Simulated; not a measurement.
# The crystal structure of Hg

Hg, tetragonal, space group I4/mmm (No. 139); a = 3.499 Å and c = 3.896 Å. The picture shows the structure after relaxing cell and atoms with PBEsol.

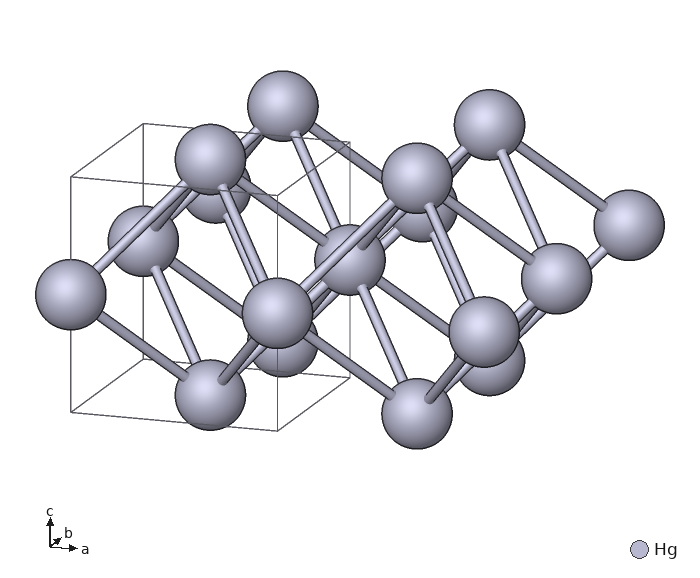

The frame is the conventional cell.

Around each Hg lie eight Hg, at the corners of a cube, 3.15 Å away. Four more follow at 3.50 Å.

With 2 formula units in a cell of 47.7 Å³ the density is 13.97 g/cm³. The run says nothing on whether this crystal structure is the stable one.

The underlying crystal structure is not the ambient form of Hg, or its cell was measured under non-ambient conditions.

Measured cost: 21 s on 4 threads of Arm Neoverse V1, shared host (cell relaxation, PBEsol, Hg, 1 atom, k-mesh 16×16×16, cutoff 898 eV).
